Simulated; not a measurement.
# Preparing BaTiO3 (R3m) as a host crystal, part 3 of 4

Aim: the runs on the perfect crystal BaTiO3 (R3m) that a defect calculation needs first.

Plane-wave PAW DFT, PBEsol; relaxation of the host's cell and atoms; PAW set soft_1 (the session's first sound run).

So far: Set-up; Host cell relaxation; Defect free supercell relaxed in its symmetry.

## (4) Defect free supercell relaxed from displaced atoms

This step: plane-wave PAW DFT, PBEsol; relaxation of the defect-free supercell from random displacements, a test of the host's stability; PAW set soft_1.

File pristine.rattled/input.yaml:

```yaml
crystal:
  lattice:
    - [5.6352018063, 3.2534852469, 4.6171863053]
    - [-5.6352018063, 3.2534852469, 4.6171863053]
    - [0.0, -6.5069705926, 4.6171862357]
  atoms:
    - { symbol: Ba, position: [0.0002253305, 0.0002253305, 0.0002253305] }
    - { symbol: Ti, position: [0.255726656, 0.255726656, 0.255726656] }
    - { symbol: O, position: [0.2442421331, 0.4911142474, 0.2442421331] }
    - { symbol: O, position: [0.2442421331, 0.2442421331, 0.4911142474] }
    - { symbol: O, position: [0.4911142474, 0.2442421331, 0.2442421331] }
    - { symbol: Ba, position: [0.0002253305, 0.0002253305, 0.5002253305] }
    - { symbol: Ti, position: [0.255726656, 0.255726656, 0.755726656] }
    - { symbol: O, position: [0.2442421331, 0.4911142474, 0.7442421331] }
    - { symbol: O, position: [0.2442421331, 0.2442421331, 0.9911142474] }
    - { symbol: O, position: [0.4911142474, 0.2442421331, 0.7442421331] }
    - { symbol: Ba, position: [0.0002253305, 0.5002253305, 0.0002253305] }
    - { symbol: Ti, position: [0.255726656, 0.755726656, 0.255726656] }
    - { symbol: O, position: [0.2442421331, 0.9911142474, 0.2442421331] }
    - { symbol: O, position: [0.2442421331, 0.7442421331, 0.4911142474] }
    - { symbol: O, position: [0.4911142474, 0.7442421331, 0.2442421331] }
    - { symbol: Ba, position: [0.0002253305, 0.5002253305, 0.5002253305] }
    - { symbol: Ti, position: [0.255726656, 0.755726656, 0.755726656] }
    - { symbol: O, position: [0.2442421331, 0.9911142474, 0.7442421331] }
    - { symbol: O, position: [0.2442421331, 0.7442421331, 0.9911142474] }
    - { symbol: O, position: [0.4911142474, 0.7442421331, 0.7442421331] }
    - { symbol: Ba, position: [0.5002253305, 0.0002253305, 0.0002253305] }
    - { symbol: Ti, position: [0.755726656, 0.255726656, 0.255726656] }
    - { symbol: O, position: [0.7442421331, 0.4911142474, 0.2442421331] }
    - { symbol: O, position: [0.7442421331, 0.2442421331, 0.4911142474] }
    - { symbol: O, position: [0.9911142474, 0.2442421331, 0.2442421331] }
    - { symbol: Ba, position: [0.5002253305, 0.0002253305, 0.5002253305] }
    - { symbol: Ti, position: [0.755726656, 0.255726656, 0.755726656] }
    - { symbol: O, position: [0.7442421331, 0.4911142474, 0.7442421331] }
    - { symbol: O, position: [0.7442421331, 0.2442421331, 0.9911142474] }
    - { symbol: O, position: [0.9911142474, 0.2442421331, 0.7442421331] }
    - { symbol: Ba, position: [0.5002253305, 0.5002253305, 0.0002253305] }
    - { symbol: Ti, position: [0.755726656, 0.755726656, 0.255726656] }
    - { symbol: O, position: [0.7442421331, 0.9911142474, 0.2442421331] }
    - { symbol: O, position: [0.7442421331, 0.7442421331, 0.4911142474] }
    - { symbol: O, position: [0.9911142474, 0.7442421331, 0.2442421331] }
    - { symbol: Ba, position: [0.5002253305, 0.5002253305, 0.5002253305] }
    - { symbol: Ti, position: [0.755726656, 0.755726656, 0.755726656] }
    - { symbol: O, position: [0.7442421331, 0.9911142474, 0.7442421331] }
    - { symbol: O, position: [0.7442421331, 0.7442421331, 0.9911142474] }
    - { symbol: O, position: [0.9911142474, 0.7442421331, 0.7442421331] }
basis:
  ecutwfc: 420
  xc_grid: 2
hamiltonian:
  xc: pbesol
  pseudopotentials: { kind: paw, paw: { folder: soft_1 }, xc_functional: pbe }
kpoints:
  mp_grid: { grid: [1, 1, 1] }
scf:
  occupations: { method: fermi_dirac, width: 0.01 }
  max_iter: 100
  lower_state_search: "off"
output:
  forces: true
relax:
  f_tol: 0.015
  max_steps: 120
  random_displacement: { amplitude: 0.06, seed: 5873 }
checkpoint:
  write: "../pristine.rattled.run"
  compress: false
  write_wavefunctions: false
  write_every: 100000
```

The run is started by

```bash
> dft run input.yaml --threads 4 --pin off --max-ram 17899MiB --backend cpu --events-out ev --progress --plain --runs-dir out
```

Numbers of over 12 decimals in the logs are rounded to 6 here.

The program printed:

```text
[...]
Crystal: 40 atoms, lattice volume = 507.910 Å³
Basis set: ecut = 420 eV, 9861 PW (Γ), exchange–correlation on 108×108×108 points (8 copies of the dense FFT grid, shifted against one another)
Bands: 200, of which v1, the nominal top of the filled ones, is band 160 counted from 1 (159 counted from 0)
Symmetry: 1 space group operations
k-points: 1
[...]
SCF iter   1: F=—  HF=-80220.045326 eV  |F-HF|=—  |Δ(HF+E_count)|=         —  Δρ=5.52e-2  dr2=1.63e1  ethr=3.10e-3  ⟨swp⟩=6.0  Hψ=771  notcnv=0  defer=3
[...]
SCF iter   7: F=-80216.496313 eV  HF=-80216.496316 eV  |F-HF|=2.78e-6  |Δ(HF+E_count)|=   3.18e-6  Δρ=3.38e-5  dr2=5.00e-6  ethr=1.76e-9  ⟨swp⟩=2.0  Hψ=647  notcnv=0
SCF 1 converged in 7 iterations: F = -80216.496313 eV  dr2 = 5.00e-6
[...]
relax step   1: F+E_penalty+E_count = -80216.49631300 eV  Δ(F+E_penalty+E_count) = +0.000e0 eV  max|allowed force component| = 3.172e0 eV/Å  Δτ_max = 0.0000 Å  (7 SCF iters, dr2 threshold 5.63e-6 eV, accepted)
[...]
relax step   2: F+E_penalty+E_count = -80217.73437298 eV  Δ(F+E_penalty+E_count) = -1.238e0 eV  max|allowed force component| = 2.043e0 eV/Å  Δτ_max = 0.1945 Å  (6 SCF iters, dr2 threshold 1.00e-4 eV, accepted)
relax step   3: F+E_penalty+E_count = -80218.20699106 eV  Δ(F+E_penalty+E_count) = -4.726e-1 eV  max|allowed force component| = 8.898e-1 eV/Å  Δτ_max = 0.2000 Å  (6 SCF iters, dr2 threshold 1.00e-4 eV, accepted)
relax step   4: F+E_penalty+E_count = -80218.93464780 eV  Δ(F+E_penalty+E_count) = -7.277e-1 eV  max|allowed force component| = 1.719e-1 eV/Å  Δτ_max = 0.1809 Å  (6 SCF iters, dr2 threshold 1.00e-4 eV, accepted)
relax step   5: F+E_penalty+E_count = -80218.94609667 eV  Δ(F+E_penalty+E_count) = -1.145e-2 eV  max|allowed force component| = 6.012e-2 eV/Å  Δτ_max = 0.0210 Å  (6 SCF iters, dr2 threshold 1.85e-6 eV, accepted)
relax step   6: F+E_penalty+E_count = -80218.94795711 eV  Δ(F+E_penalty+E_count) = -1.860e-3 eV  max|allowed force component| = 3.777e-3 eV/Å  Δτ_max = 0.0040 Å  (6 SCF iters, dr2 threshold 2.26e-7 eV, accepted)
[...]
SCF iter   6: F=-80218.947957 eV  HF=-80218.947957 eV  |F-HF|=0.00e0  |Δ(HF+E_count)|=  5.82e-11  Δρ=1.87e-7  dr2=7.48e-11  ethr=1.00e-12  ⟨swp⟩=1.0  Hψ=370  notcnv=0
SCF 7 converged in 6 iterations: F = -80218.947957 eV  dr2 = 7.48e-11
relax step   7: F+E_penalty+E_count = -80218.94795711 eV  Δ(F+E_penalty+E_count) = -6.112e-10 eV  max|allowed force component| = 3.775e-3 eV/Å  Δτ_max = 0.0000 Å  (6 SCF iters, accepted)
SCF converged after 6 iterations
Free energy (F): -80218.947957 eV
[...]
Internal energy: -80218.947957 eV  (E = F + TS)
E sigma→0 (E₀):  -80218.947957 eV
Fermi energy:    11.731628 eV
[...]
--- Forces (eV/Å), atoms counted from 1 ---
  atom   1  Ba    -0.00041117     0.00043675     0.00130892
  atom   2  Ti     0.00320901    -0.00118858     0.00084548
  atom   3  O     -0.00218470     0.00205491     0.00030861
  atom   4  O      0.00033343     0.00138966    -0.00140742
  atom   5  O     -0.00009281     0.00103882    -0.00121501
  atom   6  Ba    -0.00017190    -0.00084994     0.00043002
  atom   7  Ti     0.00104051     0.00034906     0.00052028
  atom   8  O      0.00140434     0.00057500    -0.00062988
  atom   9  O      0.00049190    -0.00115277    -0.00206904
  atom  10  O      0.00120985    -0.00177617    -0.00105364
  atom  11  Ba     0.00118251     0.00035569     0.00097369
  atom  12  Ti    -0.00093800    -0.00128365     0.00189041
  atom  13  O     -0.00127918     0.00263924     0.00137381
  atom  14  O      0.00001876    -0.00213056     0.00055323
  atom  15  O      0.00132490     0.00150314    -0.00033621
  atom  16  Ba    -0.00043225    -0.00144481     0.00126728
  atom  17  Ti    -0.00266043     0.00074098     0.00190669
  atom  18  O      0.00019039     0.00058568    -0.00187288
  atom  19  O     -0.00022694    -0.00129878     0.00127231
  atom  20  O      0.00026590     0.00165770     0.00013292
  atom  21  Ba     0.00037441     0.00030104     0.00097503
  atom  22  Ti     0.00178416    -0.00108625    -0.00377529
  atom  23  O     -0.00146632     0.00034531     0.00167678
  atom  24  O      0.00007398    -0.00144950     0.00088293
  atom  25  O     -0.00000636     0.00093527    -0.00157271
  atom  26  Ba    -0.00138838    -0.00051682     0.00165042
  atom  27  Ti    -0.00022027    -0.00030176     0.00161535
  atom  28  O      0.00129380     0.00049979    -0.00048299
  atom  29  O     -0.00008147    -0.00214395    -0.00316403
  atom  30  O      0.00032907    -0.00123172    -0.00004485
  atom  31  Ba    -0.00090525    -0.00009579    -0.00003425
  atom  32  Ti    -0.00064508     0.00011454    -0.00012396
  atom  33  O     -0.00278647    -0.00000879    -0.00321058
  atom  34  O      0.00104108    -0.00236936    -0.00071112
  atom  35  O      0.00063540     0.00178813     0.00206280
  atom  36  Ba    -0.00083342    -0.00125150     0.00044198
  atom  37  Ti    -0.00272908     0.00151379    -0.00256863
  atom  38  O     -0.00141546     0.00153379     0.00008083
  atom  39  O      0.00135084    -0.00107563     0.00006002
  atom  40  O      0.00332079     0.00231326     0.00204469
  max |Σ_I F_I| component: 1.52e-5 eV/Å
--- Relaxed structure (7 steps of the walk, 7 accepted, 0 SCFs on fresh bases) ---
  F+E_penalty+E_count = -80218.94795711 eV   max|allowed force component| = 3.775e-3 eV/Å
  atoms:
    - { symbol: Ba, position: [0.003717, 0.003672, 0.005004] }
    - { symbol: Ti, position: [0.262735, 0.262730, 0.264107] }
    - { symbol: O, position: [0.238534, 0.488269, 0.239843] }
    - { symbol: O, position: [0.238488, 0.238421, 0.489681] }
    - { symbol: O, position: [0.488309, 0.238368, 0.239839] }
    - { symbol: Ba, position: [0.003726, 0.003646, 0.505035] }
    - { symbol: Ti, position: [0.262752, 0.262766, 0.764058] }
    - { symbol: O, position: [0.238388, 0.488325, 0.739788] }
    - { symbol: O, position: [0.238499, 0.238502, 0.989633] }
    - { symbol: O, position: [0.488322, 0.238557, 0.739764] }
    - { symbol: Ba, position: [0.003674, 0.503653, 0.005017] }
    - { symbol: Ti, position: [0.262749, 0.762695, 0.264039] }
    - { symbol: O, position: [0.238385, 0.988235, 0.239789] }
    - { symbol: O, position: [0.238462, 0.738455, 0.489615] }
    - { symbol: O, position: [0.488322, 0.738501, 0.239823] }
    - { symbol: Ba, position: [0.003697, 0.503699, 0.504996] }
    - { symbol: Ti, position: [0.262773, 0.762670, 0.764081] }
    - { symbol: O, position: [0.238522, 0.988266, 0.739870] }
    - { symbol: O, position: [0.238466, 0.738379, 0.989640] }
    - { symbol: O, position: [0.488309, 0.738373, 0.739824] }
    - { symbol: Ba, position: [0.503700, 0.003707, 0.005027] }
    - { symbol: Ti, position: [0.762804, 0.262735, 0.264103] }
    - { symbol: O, position: [0.738435, 0.488264, 0.239789] }
    - { symbol: O, position: [0.738471, 0.238443, 0.489640] }
    - { symbol: O, position: [0.988380, 0.238506, 0.239857] }
    - { symbol: Ba, position: [0.503708, 0.003644, 0.505014] }
    - { symbol: Ti, position: [0.762762, 0.262738, 0.764055] }
    - { symbol: O, position: [0.738483, 0.488319, 0.739799] }
    - { symbol: O, position: [0.738556, 0.238510, 0.989632] }
    - { symbol: O, position: [0.988318, 0.238446, 0.739736] }
    - { symbol: Ba, position: [0.503719, 0.503640, 0.005041] }
    - { symbol: Ti, position: [0.762761, 0.762752, 0.264058] }
    - { symbol: O, position: [0.738642, 0.988328, 0.239792] }
    - { symbol: O, position: [0.738469, 0.738515, 0.489618] }
    - { symbol: O, position: [0.988292, 0.738315, 0.239785] }
    - { symbol: Ba, position: [0.503736, 0.503677, 0.504988] }
    - { symbol: Ti, position: [0.762737, 0.762716, 0.764126] }
    - { symbol: O, position: [0.738411, 0.988286, 0.739848] }
    - { symbol: O, position: [0.738416, 0.738482, 0.989680] }
    - { symbol: O, position: [0.988260, 0.738478, 0.739833] }
```

Run time: 15 s. Hardware: 4 threads of Arm Neoverse V1, shared host; peak memory 0.66 GiB.

Step by step:

| step | energy less that of the first step (eV) | largest force component (eV/Å) |
| --- | --- | --- |
| 1 | 0.0000 | 3.1717 |
| 2 | -1.2381 | 2.0434 |
| 3 | -1.7107 | 0.8898 |
| 4 | -2.4383 | 0.1719 |
| 5 | -2.4498 | 0.0601 |
| 6 | -2.4516 | 0.0038 |
| 7 | -2.4516 | 0.0038 |

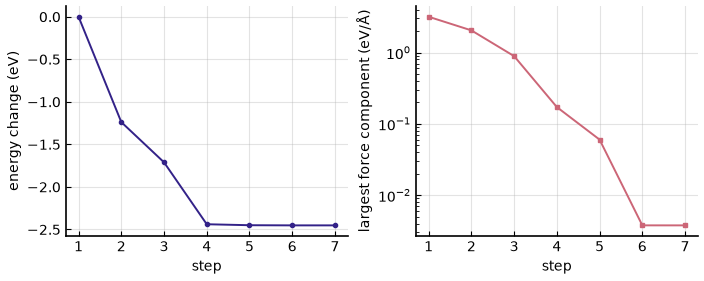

Energy and largest force along the relaxation.

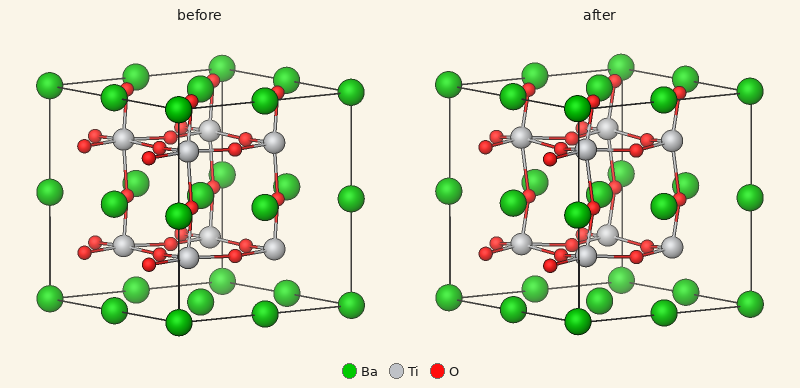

The structure before and after the relaxation, drawn at the same scale.

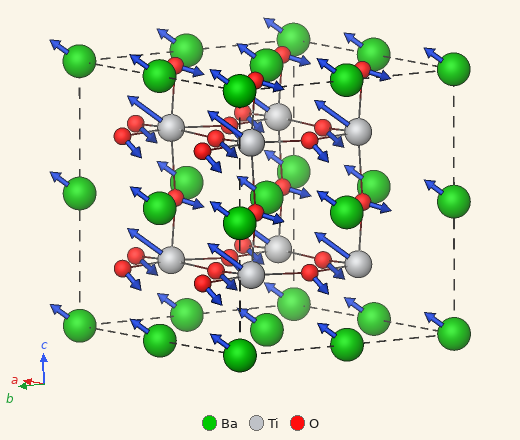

Displacements in the relaxation from the typed sites, exaggerated, the mean shift taken out; the longest in the cell stands for 0.11 Å. Some periodic images of atoms are drawn too.

The atoms that moved most (Å, from the sites as typed, ahead of the random displacement, the mean shift of all atoms taken out):

| atom | dx | dy | dz | length |
| --- | --- | --- | --- | --- |
| Ti22 | 0.000 | 0.000 | 0.108 | 0.108 |
| Ti37 | 0.000 | 0.000 | 0.108 | 0.108 |
| Ti7 | 0.000 | 0.000 | 0.108 | 0.108 |
| Ti2 | 0.000 | 0.000 | 0.108 | 0.108 |
| Ti32 | 0.000 | 0.000 | 0.108 | 0.108 |
| Ti27 | 0.000 | 0.000 | 0.108 | 0.108 |
| Ti17 | 0.000 | 0.000 | 0.108 | 0.108 |
| Ti12 | 0.000 | 0.000 | 0.108 | 0.108 |

Final coordinates:

```xyz
40
Lattice="5.6352 3.2535 4.6172 -5.6352 3.2535 4.6172 0.0000 -6.5070 4.6172" Properties=species:S:1:pos:R:3 pbc="T T T"
Ba    0.0003   -0.0085    0.0572
Ti    0.0000   -0.0089    3.6456
O    -1.4073    0.8040    4.4632
O     0.0004   -1.6347    4.4629
O     1.4085    0.8036    4.4626
Ba    0.0005   -3.2623    2.3659
Ti   -0.0001   -3.2619    5.9542
O    -1.4084   -2.4494    6.7711
O     0.0000   -4.8876    6.7717
O     1.4075   -2.4487    6.7718
Ba   -2.8175    1.6179    2.3656
Ti   -2.8173    1.6182    5.9538
O    -4.2256    2.4305    6.7707
O    -2.8176   -0.0075    6.7713
O    -1.4098    2.4309    6.7718
Ba   -2.8176   -1.6352    4.6744
Ti   -2.8170   -1.6356    8.2626
O    -4.2250   -0.8230    9.0804
O    -2.8171   -3.2614    9.0796
O    -1.4092   -0.8230    9.0797
Ba    2.8176    1.6181    2.3660
Ti    2.8180    1.6181    5.9545
O     1.4098    2.4307    6.7710
O     2.8178   -0.0077    6.7714
O     4.2257    2.4309    6.7722
Ba    2.8180   -1.6354    4.6743
Ti    2.8177   -1.6352    8.2627
O     1.4097   -0.8225    9.0802
O     2.8179   -3.2606    9.0806
O     4.2257   -0.8222    9.0797
Ba    0.0004    3.2446    4.6744
Ti    0.0000    3.2450    8.2628
O    -1.4070    4.0584    9.0809
O    -0.0003    1.6194    9.0802
O     1.4087    4.0572    9.0792
Ba    0.0003   -0.0083    6.9830
Ti    0.0001   -0.0091   10.5714
O    -1.4081    0.8036   11.3885
O    -0.0004   -1.6348   11.3887
O     1.4076    0.8038   11.3886
```

The relaxation ends 61 meV an atom lower than the displaced start, with a largest force component of 0.0038 eV/Å.

## (5) Host on a dense mesh

This step: plane-wave PAW DFT, PBEsol; single point of the defect-free host, a test of the k-point sampling; PAW set soft_1.

System of this step: BaTiO3 (R3m). Symmetry: R3m, No. 160, trigonal system. The conventional cell has a = 5.635 Å, b = 5.635 Å, c = 6.926 Å, α = 90.00°, β = 90.00°, γ = 120.00°. Nearest to Ba lie 12 O at 2.76 to 2.89 Å. Nearest to Ti lie 6 O at 1.88 to 2.12 Å. Nearest to O lie 2 Ti at 1.88 to 2.12 Å and 4 Ba at 2.76 to 2.89 Å. Farther neighbours and most contacts between anions are not listed.

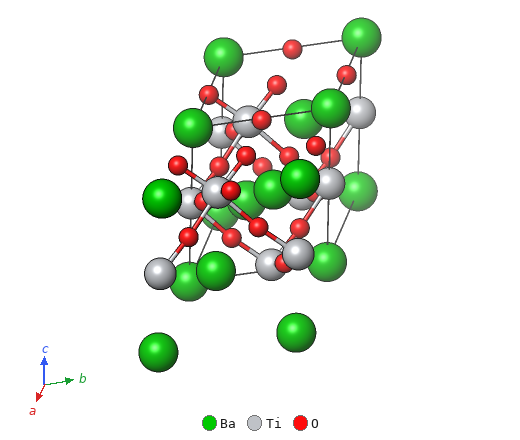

The cell of this step (barium green, titanium light grey, oxygen red). 2×1×1 conventional cells are drawn. Some periodic images of atoms are drawn too.

File dense/input.yaml:

```yaml
crystal:
  lattice:
    - [2.8176009032, 1.6267426234, 2.3085931527]
    - [-2.8176009032, 1.6267426234, 2.3085931527]
    - [0.0, -3.2534852963, 2.3085931178]
  atoms:
    - { symbol: Ba, position: [0.000450661, 0.000450661, 0.000450661] }
    - { symbol: Ti, position: [0.5114533119, 0.5114533119, 0.5114533119] }
    - { symbol: O, position: [0.4884842662, 0.9822284947, 0.4884842662] }
    - { symbol: O, position: [0.4884842662, 0.4884842662, 0.9822284947] }
    - { symbol: O, position: [0.9822284947, 0.4884842662, 0.4884842662] }
basis:
  ecutwfc: 420
  xc_grid: 2
hamiltonian:
  xc: pbesol
  pseudopotentials: { kind: paw, paw: { folder: soft_1 }, xc_functional: pbe }
kpoints:
  mp_grid: { grid: [7, 7, 7] }
scf:
  occupations: { method: fermi_dirac, width: 0.01 }
  max_iter: 100
  lower_state_search: "off"
checkpoint:
  write: "../dense.run"
  compress: false
  write_wavefunctions: false
  write_every: 100000
```

The program printed:

```text
[...]
Crystal: 5 atoms, lattice volume = 63.489 Å³
Basis set: ecut = 420 eV, 1237 PW (Γ), exchange–correlation on 54×54×54 points (8 copies of the dense FFT grid, shifted against one another)
Bands: 25, of which v1, the nominal top of the filled ones, is band 20 counted from 1 (19 counted from 0)
Symmetry: 6 space group operations
[...]
k-points: 44 of 343 (time reversal used)
[...]
SCF iter   1: F=—  HF=-10028.068818 eV  |F-HF|=—  |Δ(HF+E_count)|=         —  Δρ=5.59e-2  dr2=1.96e0  ethr=3.10e-3  ⟨swp⟩=8.1  Hψ=5691  notcnv=0
[...]
SCF iter   7: F=-10027.643969 eV  HF=-10027.643969 eV  |F-HF|=6.63e-9  |Δ(HF+E_count)|=   4.42e-7  Δρ=9.89e-6  dr2=4.19e-8  ethr=2.50e-10  ⟨swp⟩=2.0  Hψ=3554  notcnv=0
SCF 1 converged in 7 iterations: F = -10027.643969 eV  dr2 = 4.19e-8
[...]
SCF converged after 7 iterations
Free energy (F): -10027.643969 eV
[...]
Internal energy: -10027.643969 eV  (E = F + TS)
E sigma→0 (E₀):  -10027.643969 eV
Fermi energy:    11.351441 eV
[...]
```

Run time: 2.7 s. Hardware: 4 threads; peak memory 0.42 GiB; 8.4 s of CPU time.

(Continued in part 4 of 4.)

[Logs are printed without paths, hosts, clocks, repeated set-up lines and the standing remarks that a program may print on its own settings, such as how far it seeks lower states.]

[Hosts, paths, dates, database ids (printed as entryN), source tags and the programs' standing remarks are cut or masked in the printed files.]

[Runs of the host that timed out are not shown.]

[For some hosts the program warned that the k-mesh of the response run may be too coarse for force constants and the static dielectric constant; such warnings are not always shown.]
